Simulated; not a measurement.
# Relaxation around I on the O site in Ga₂O₃

I on the O site in Ga₂O₃, a crystal with space group R3̄c: neutral, in a supercell of 80 atoms whose total spin moment was set to 1 μB. The atoms were relaxed with PBEsol.

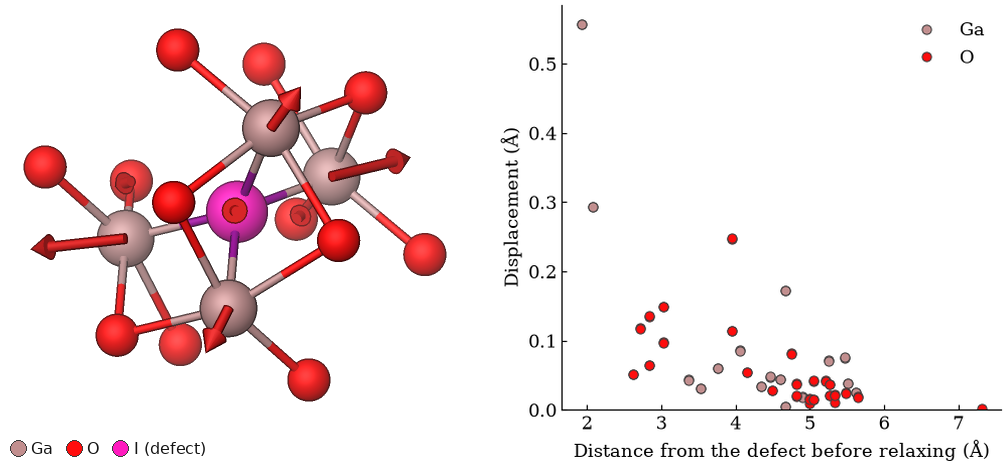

Left: the surroundings of the defect before relaxing, with arrows 3 times as long as the displacements. Right: how far each other atom moves.

The nearest neighbours of the I atom are four Ga. Their distance from it grows from 2.00 to 2.44 Å on average. I itself leaves the site's centre by 0.20 Å. The largest displacement of another atom is 0.56 Å; beyond 5.0 Å, half the shortest distance between a defect and its periodic image, no atom moves by more than 0.08 Å.

Measured cost: 4 min on 4 threads of Intel Xeon Platinum 8259CL at 2.50GHz (Skylake/Cascade Lake), shared host (relaxation of atoms, PBEsol, spin-polarised, Ga32IO47, 80 atoms, k-mesh 1×1×1, cutoff 420 eV).
